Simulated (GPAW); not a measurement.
## Cost against accuracy in the optics of NbC (Niobocarbide)

How far do the settings move the optical read-outs of NbC (Niobocarbide)?

Main program and level: GPAW 26.7.0; DFT, PBE, plane-wave PAW (GPAW data sets), scalar-relativistic, RPA, optical limit.

### 1. The structure

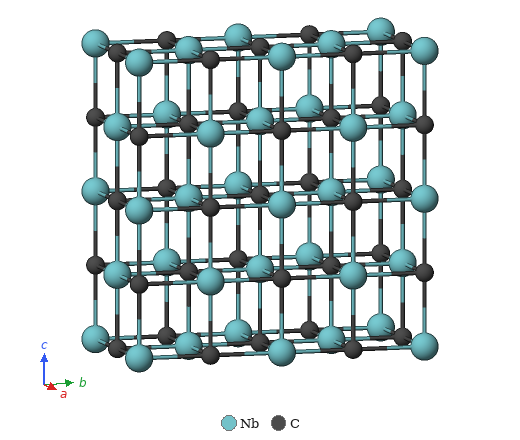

Start, viewed slightly off an axis; niobium teal, carbon dark grey. 1×2×2 cells are drawn. This picture shows the conventional cell, with its axes. Some periodic images of atoms are drawn too.

As a file:

```
Nb C
1.0
     0.00000    2.23455    2.23455
     2.23455    0.00000    2.23455
     2.23455    2.23455    0.00000
Nb C
1 1
Cartesian
  0.0000 0.0000 0.0000
  2.2346 2.2346 2.2346
```

### 2. Ground state

The self-consistent density comes first; it also tells whether there is a gap, which decides the occupations and the need for a Drude term.

This step: DFT, PBE, plane-wave PAW (GPAW data sets), scalar-relativistic, ground state (GPAW 26.7.0).

gs.py

```python
from ase import Atoms
from ase.dft.bandgap import bandgap
from gpaw import GPAW, PW, FermiDirac

atoms = Atoms(['Nb', 'C'],
              cell=[[0.000000000000, 2.234550000000, 2.234550000000],
                    [2.234550000000, 0.000000000000, 2.234550000000],
                    [2.234550000000, 2.234550000000, 0.000000000000]],
              scaled_positions=[[0.000000000000, 0.000000000000, 0.000000000000],
                                [0.500000000000, 0.500000000000, 0.500000000000]],
              pbc=[True, True, True])
atoms.calc = GPAW(mode=PW(450), xc='PBE', kpts={'size': (9, 9, 9), 'gamma': True},
                  occupations=FermiDirac(0.05), maxiter=150, txt='gs.txt')
print('energy (eV)', atoms.get_potential_energy())
print('Fermi level (eV)', atoms.calc.get_fermi_level())
print('valence electrons', atoms.calc.get_number_of_electrons())
print('gap (eV)', bandgap(atoms.calc, output=None)[0])
print('direct gap (eV)', bandgap(atoms.calc, direct=True, output=None)[0])
atoms.calc.write('gs.gpw')
```

Command:

```console
$ OMP_NUM_THREADS=1 python gs.py
```

Numbers of over 12 decimals in the logs are rounded to 6 here.

The program printed:

```text
__  _  _
 | _ |_)|_||  |
 |__||  | ||/\| - 26.7.0

Versions:
  Python: 3.12.14
  ASE:    3.29.0
  Numpy:  2.5.5
  Scipy:  1.18.1
  Libxc:  7.0.0

Input parameters:
  mode=PW(ecut=450.000000),
  kpts=MonkhorstPack(size=(9, 9, 9), gamma=True),
  maxiter=150,
  occupations=Occupations(name='fermi-dirac', width=0.05, fixmagmom=False),
  xc=XC(name='PBE')

Diagonalizing LCAO Hamiltonian
Converting LCAO to pw mode

[...]
| band index |      eig [eV] | occ [0-2] |
|          0 |       -42.464 |     2.000 |
|        ... |               |           |
|          3 |       -18.215 |     2.000 |
|          4 |        -0.142 |     2.000 |
[...]
|         13 |        20.897 |     0.000 |
|         14 |        35.434 |     0.000 |

No gap
No difference between direct/indirect transitions

--- standard output ---
energy (eV) -20.673483
Fermi level (eV) 13.275596
valence electrons 17.0
gap (eV) 0.0
direct gap (eV) 0.0
[key lines of the parts left out:]
Converged in 9 steps
Free energy:     -20.679955
dipole moment: (-16.367414, -16.367414, -16.367414)  # |e|*Ang
```

Wall time 5.7 s (1 thread of Arm Neoverse V2, shared host); peak memory 0.12 GiB.

Read-outs, printed or worked out from the files:

* energy: -20.67 eV
* Fermi energy: 13.28 eV
* electrons: 17

There are states at the Fermi level within the smearing, so the occupations stay smeared and the carriers get a Drude term.

### 3. Bands for the response

At the fixed density, many empty bands are solved on the mesh of the response, since the spectrum sums over them.

This step: DFT, PBE, plane-wave PAW (GPAW data sets), scalar-relativistic, bands at fixed density (GPAW 26.7.0).

nscf.py

```python
from ase.dft.bandgap import bandgap
from gpaw import GPAW, FermiDirac

calc = GPAW('gs.gpw').fixed_density(kpts={'size': (24, 24, 24), 'gamma': True}, nbands=29, convergence={'bands': 23},
                                    occupations=FermiDirac(0.05), txt='nscf.txt')
print('gap (eV)', bandgap(calc, output=None)[0])
print('direct gap (eV)', bandgap(calc, direct=True, output=None)[0])
print('top band over the Fermi level (eV)', min(calc.get_eigenvalues(kpt=k)[22] for k in range(len(calc.get_ibz_k_points()))) - calc.get_fermi_level())
calc.write('full.gpw', mode='all')
```

Command:

```console
$ OMP_NUM_THREADS=1 python nscf.py
```

The program printed:

```text
Diagonalizing LCAO Hamiltonian
Converting LCAO to pw mode
convergence criteria:
- Maximum integral of absolute [eigenst]ate change: 4e-08 eV^2 / valence electron
maximum number of iterations: 150

SCF iterations
|iter     |      energy | eigst |  dens |
|iter:   1||             | +2.65 |       |
|iter:   2||             | +0.66 |       |
|iter:   3||             | -1.35 |       |
|iter:   4||             | -3.12 |       |
|iter:   5||             | -5.10 |       |
|iter:   6||             | -6.72 |       |
|iter:   7||             | -7.86c|       |
SCF steps: 7
  __  _  _
 | _ |_)|_||  |
 |__||  | ||/\| - 26.7.0

Versions:
  Python: 3.12.14
  ASE:    3.29.0
  Numpy:  2.5.5
  Scipy:  1.18.1
  Libxc:  7.0.0

Input parameters:
  mode=PW(ecut=450.000000),
  convergence={'bands': 23},
  gpts=array([16, 16, 16]),
  kpts=MonkhorstPack(size=(24, 24, 24), gamma=True),
  maxiter=150,
  nbands=29,
  occupations=Occupations(name='fermi-dirac', width=0.05, fixmagmom=False),
  parallel={},
  xc=XC(name='PBE')

--- standard output ---
gap (eV) 0.0
direct gap (eV) 0.0
top band over the Fermi level (eV) 27.919225
```

Elapsed: 61 s, on 1 thread; peak memory 0.28 GiB.

### 4. Dielectric function, RPA

Local fields let the induced charge screen the field inside the cell, which as a rule lowers ε, most along directions where the density is uneven.

This step: DFT, PBE, plane-wave PAW (GPAW data sets), scalar-relativistic, RPA, optical limit (GPAW 26.7.0).

df.py

```python
from gpaw.response.df import DielectricFunction

df = DielectricFunction('full.gpw', frequencies={'type': 'nonlinear', 'domega0': 0.03, 'omega2': 8},
                        ecut=50,
                        eta=0.1,
                        nbands=23,
                        rate=0.1,
                        txt='df.txt')
for direction in ['x']:
    df.get_dielectric_function(xc='RPA', direction=direction, filename=f'df_{direction}.csv')
```

Command:

```console
$ OMP_NUM_THREADS=1 python df.py
```

The program printed:

```text
Using integrator: PointIntegrator
NonLinearFrequencyDescriptor(from 0.000 to 89.005 eV, 530 points)
Nonperiodic BCs:  [False False False]
Using integrator: PointIntegrator
NonLinearFrequencyDescriptor(from 0.000 to 89.005 eV, 530 points)
Nonperiodic BCs:  [False False False]
Using integrator: PointIntegrator

Calculating chi0 body with:
    Ground state adapter containing:
    Number of spins: 1
    Number of kpoints: 13824
    Number of irreducible kpoints: 413
    Number of completely occupied states: 8
    Number of partially occupied states: 13

[...]
Integral kind: spectral function wings

Calculating drude chi0 with:
    Number of frequency points:530
    Plasma frequency decay rate: 0.1 eV

    Ground state adapter containing:
    Number of spins: 1
    Number of kpoints: 13824
    Number of irreducible kpoints: 413
    Number of completely occupied states: 8
    Number of partially occupied states: 13

Symmetries of q_c:
    Direct symmetries (Uq -> q): 48
    Indirect symmetries (TUq -> q): 0
In total 48 allowed symmetries.

413 groups of equivalent kpoints. 97.012442% reduction.

Integral kind: intraband
Plasma frequency:
[[6.63-0.j 0.  +0.j 0.  +0.j]
 [0.  +0.j 6.63-0.j 0.  +0.j]
 [0.  +0.j 0.  +0.j 6.63-0.j]]
```

Elapsed: 19 s, on 1 thread; peak memory 0.24 GiB.

This step gave:

```
main peak of the optical conductivity above 1 eV, first axis : 7.682 eV
```

The Im ε, E ∥ x has structure finer than the step of the table below, so its rows give means over 1 eV, whole bins alone (the curve runs from 0.305 to 19.9 eV). Peaks (eV: height): 3.6: 16.1, 4.4: 15.2, 7.7: 12.6.

Table of Im ε, E ∥ x by photon energy; means over each step:

```tsv
photon energy (eV)	Im ε, E ∥ x
1	26.2
2	9.33
3	10.5
4	14.5
5	11.8
6	10.5
7	7.65
8	7.71
9	4.19
10	4.47
11	3.72
12	3.25
13	2.18
14	1.94
15	1.34
16	0.947
17	1.05
18	1.55
19	1.19
```

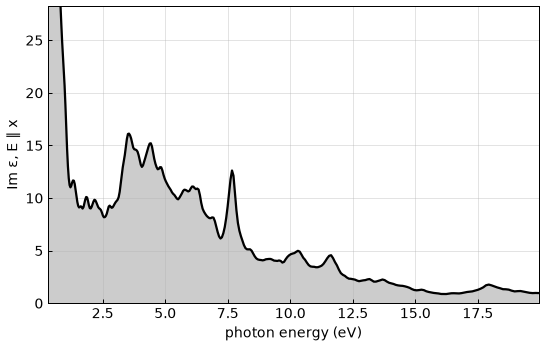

Im ε, E ∥ x against photon energy.

### 5. Coarser mesh, 16×16×16

A change of the response mesh tests the sum over the zone.

This step: DFT, PBE, plane-wave PAW (GPAW data sets), scalar-relativistic, bands at fixed density (GPAW 26.7.0).

nscf.py, as its differences from that of step 3:

```diff
@@ -3,3 +3,3 @@
 
-calc = GPAW('gs.gpw').fixed_density(kpts={'size': (24, 24, 24), 'gamma': True}, nbands=29, convergence={'bands': 23},
+calc = GPAW('gs.gpw').fixed_density(kpts={'size': (16, 16, 16), 'gamma': True}, nbands=29, convergence={'bands': 23},
                                     occupations=FermiDirac(0.05), txt='nscf.txt')
```

Command:

```console
$ OMP_NUM_THREADS=1 python nscf.py
```

The program printed:

```text
Diagonalizing LCAO Hamiltonian
Converting LCAO to pw mode
convergence criteria:
- Maximum integral of absolute [eigenst]ate change: 4e-08 eV^2 / valence electron
maximum number of iterations: 150

SCF iterations
|iter     |      energy | eigst |  dens |
|iter:   1||             | +2.65 |       |
|iter:   2||             | +0.66 |       |
|iter:   3||             | -1.34 |       |
|iter:   4||             | -3.10 |       |
|iter:   5||             | -5.08 |       |
|iter:   6||             | -6.71 |       |
|iter:   7||             | -7.89c|       |
SCF steps: 7
  __  _  _
 | _ |_)|_||  |
 |__||  | ||/\| - 26.7.0

Versions:
  Python: 3.12.14
  ASE:    3.29.0
  Numpy:  2.5.5
  Scipy:  1.18.1
  Libxc:  7.0.0

Input parameters:
  mode=PW(ecut=450.000000),
  convergence={'bands': 23},
  gpts=array([16, 16, 16]),
  kpts=MonkhorstPack(size=(16, 16, 16), gamma=True),
  maxiter=150,
  nbands=29,
  occupations=Occupations(name='fermi-dirac', width=0.05, fixmagmom=False),
  parallel={},
  xc=XC(name='PBE')

--- standard output ---
gap (eV) 0.0
direct gap (eV) 0.0
top band over the Fermi level (eV) 27.984752
```

Run time: 22 s. Hardware: 1 thread; peak memory 0.18 GiB.

### 6. Dielectric function on the coarser mesh, 16×16×16

The spectrum is a sum over the zone, so the mesh is the first thing to converge.

This step: DFT, PBE, plane-wave PAW (GPAW data sets), scalar-relativistic, RPA, optical limit (GPAW 26.7.0).

df.py is that of step 4.

Command:

```console
$ OMP_NUM_THREADS=1 python df.py
```

The program printed:

```text
Using integrator: PointIntegrator
NonLinearFrequencyDescriptor(from 0.000 to 89.005 eV, 530 points)
Nonperiodic BCs:  [False False False]
Using integrator: PointIntegrator
NonLinearFrequencyDescriptor(from 0.000 to 89.005 eV, 530 points)
Nonperiodic BCs:  [False False False]
Using integrator: PointIntegrator

Calculating chi0 body with:
    Ground state adapter containing:
    Number of spins: 1
    Number of kpoints: 4096
    Number of irreducible kpoints: 145
    Number of completely occupied states: 8
    Number of partially occupied states: 13

[...]
Integral kind: spectral function wings

Calculating drude chi0 with:
    Number of frequency points:530
    Plasma frequency decay rate: 0.1 eV

    Ground state adapter containing:
    Number of spins: 1
    Number of kpoints: 4096
    Number of irreducible kpoints: 145
    Number of completely occupied states: 8
    Number of partially occupied states: 13

Symmetries of q_c:
    Direct symmetries (Uq -> q): 48
    Indirect symmetries (TUq -> q): 0
In total 48 allowed symmetries.

145 groups of equivalent kpoints. 96.4599609375% reduction.

Integral kind: intraband
Plasma frequency:
[[7.-0.j 0.-0.j 0.-0.j]
 [0.-0.j 7.-0.j 0.+0.j]
 [0.+0.j 0.+0.j 7.-0.j]]
```

Run time: 7.6 s. Hardware: 1 thread; peak memory 0.22 GiB.

The sum runs over mesh points 0.15 Å⁻¹ apart with no interpolation, so peaks are partly noise of the mesh, and the Drude plasma energy, a sum over the Fermi surface, isn't converged.

The Im ε has structure finer than the step of the table below, so its rows give means over 2 eV, whole bins alone (the curve runs from 0.305 to 19.9 eV). Peaks (eV: height): base run 3.6: 16.1, 4.4: 15.2, 7.7: 12.6; dielectric function on the coarser mesh, 16×16×16 1.5: 12.8, 3.6: 17.1, 4.5: 16.3, 7.7: 13.0.

The runs together. Im ε against photon energy; means over each step:

```tsv
photon energy (eV)	base run	dielectric function on the coarser mesh, 16×16×16
2	9.95	9.97
4	13.5	13.3
6	10.0	10.0
8	6.68	6.65
10	4.21	4.21
12	3.09	3.11
14	1.88	1.89
16	1.02	1.02
18	1.37	1.37
```

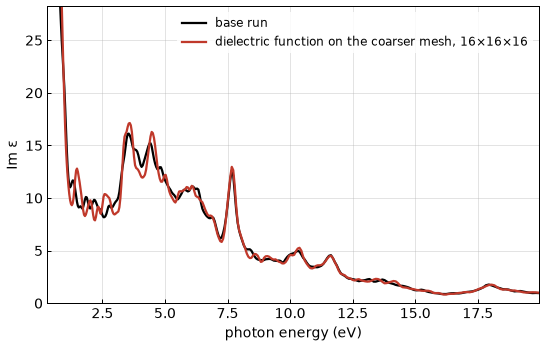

Im ε, plotted against photon energy.

### 7. Summary of results

| Quantity | Value |
| --- | --- |
| main peak of the optical conductivity above 1 eV, first axis | 7.68 eV |

What this shows: The carriers' damping of 0.1 eV is typed, not computed; it shapes the response at the lowest energies. The sum runs over mesh points, so small or evenly spaced maxima can still be ripples of the mesh. In this version of GPAW the matrix elements of the optical limit are incomplete, which can lower ε − 1 by up to a tenth where first-row anions or d states rule, and shift it by more in d metals. GPAW's carrier term has the form −ωp²/(ω + i·rate)², which damps like twice the rate and fails at low energy, so the curves leave the lowest energies out.

[Machine, clock and banner lines and Python warnings are left out of the logs.]

[Logs are printed without paths, hosts, clocks, repeated set-up lines and the standing remarks that a program may print on its own settings, such as how far it seeks lower states.]

[Hosts, paths, dates, database ids (printed as entryN), source tags and the programs' standing remarks are cut or masked in the printed files.]
